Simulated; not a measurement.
# Atoms in ZrMnP

ZrMnP, orthorhombic, space group Pnma (No. 62), a = 6.368 Å, b = 3.599 Å and c = 7.410 Å. Cell and atoms were relaxed with PBE with D3(BJ) dispersion.

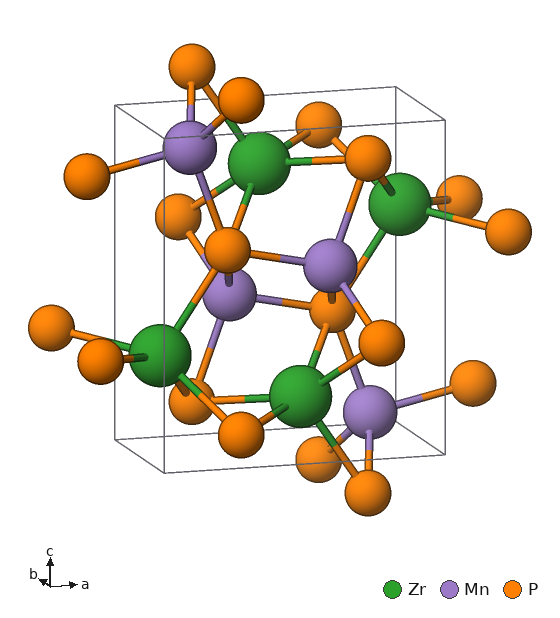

The frame is the conventional cell. Atoms beyond the cell are drawn where they complete the neighbours of those inside.

## Read from the plot

1. How many P atoms surround each Zr, and how are they arranged?
2. How many P atoms surround each Mn, and how are they arranged?

## Answers

1. Five P, at the corners of a square pyramid, 2.64–2.71 Å away.
2. Four P, at the corners of a distorted tetrahedron, three at 2.35–2.38 Å and one at 2.48 Å.

Cost of the run (cell relaxation, PBE+D3(BJ), spin-polarised, ZrMnP, 12 atoms, k-mesh 6×8×4, cutoff 420 eV): 5.9 min of wall time on 8 threads of Arm Neoverse N1, shared host.
